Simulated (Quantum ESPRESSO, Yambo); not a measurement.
A series of runs on PbO (Massicot).

```xyz
8
Lattice="5.8931 0.0000 0.0000 0.0000 5.4904 0.0000 0.0000 0.0000 4.7528" Properties=species:S:1:pos:R:3 pbc="T T T"
Pb    1.3536    5.4267    1.1882
Pb    4.5395    0.0637    3.5646
Pb    1.3536    2.8089    3.5646
Pb    4.5395    2.6815    1.1882
O     5.0993    0.5035    1.1882
O     0.7938    4.9869    3.5646
O     5.0993    2.2417    3.5646
O     0.7938    3.2487    1.1882
```

The cell and positions come from the Crystallography Open Database and are kept as given unless a step says otherwise. Spin-orbit coupling is left out unless a run names it.

G0W0 on PBEsol (2×2×4 mesh, Godby-Needs plasmon pole) with the screening cutoff raised and the other setting held. Program: Yambo 5.3.0.

```csv
run,1000 × cutoff^(−3/2) (eV^(−3/2)),G0W0 gap (eV)
"131 bands, screening to 190.5 eV",0.3803,2.911
"131 bands, screening to 149.7 eV",0.546,2.918
"131 bands, screening to 122.5 eV",0.7376,2.921
"131 bands, screening to 40.8 eV",3.837,2.956
```

Fit the values against 1000 × cutoff^(−3/2) by a straight line and predict the withheld run, 131 bands, screening to 61.2 eV (1000 × cutoff^(−3/2) = 2.089). How good is the prediction?

Least squares: the means are x = 1.375 and y = 2.926 eV; Σ(x − x̄)(y − ȳ) = 0.09781 and Σ(x − x̄)² = 8.145, so the slope is 0.01201.

G0W0: 2.910 +0.01201 x eV, with an r.m.s. residual of 0.002 eV. It predicts 2.935 eV; the run gave 2.928 eV, a miss of −0.007 eV, 16 % of the range of the series. The form holds roughly.

With all rows in place the slope between neighbours lies between +0.005088 and +0.03684, so the series is no line and its intercept is not to be trusted; the two rows nearest to it give 2.897 eV.

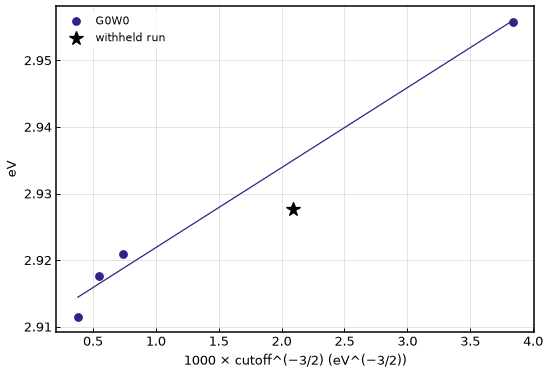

The fit and the withheld run.

Bands and cutoff are coupled, so one setting never gives the basis limit.

Limits: not at the basis limit; no spin-orbit coupling; coarse k mesh.

Measured cost of this study's runs, whether or not they are used above (PBEsol, PbO, 8 atoms, cutoff 76 Ry), on shared hosts:

| program | run | k-mesh | bands | hardware | wall time |
| --- | --- | --- | --- | --- | --- |
| Quantum ESPRESSO's pw.x | SCF | 4×4×4 | – | 8 MPI ranks of AMD EPYC 7R43 (Zen 3) | 92 s |
| Quantum ESPRESSO's pw.x | states at fixed density | 2×2×4 | 354 | 8 MPI ranks of AMD EPYC 7R43 (Zen 3) | 96 s |

Each time is that of one step. Some steps read the files of earlier runs, which need not all be listed here.

[Paths, hosts, dates, memory and timing lines, banners, echoed tables and standing remarks are left out of the program output.]

[Logs are printed without paths, hosts, clocks, repeated set-up lines and the standing remarks that a program may print on its own settings, such as how far it seeks lower states.]

[Runs of the session that timed out or met a known fault of the program may be left out.]

[Hosts, paths, dates, database ids (printed as entryN), source tags and the programs' standing remarks are cut or masked in the printed files.]

[This study's Quantum ESPRESSO runs used version 7.5.]
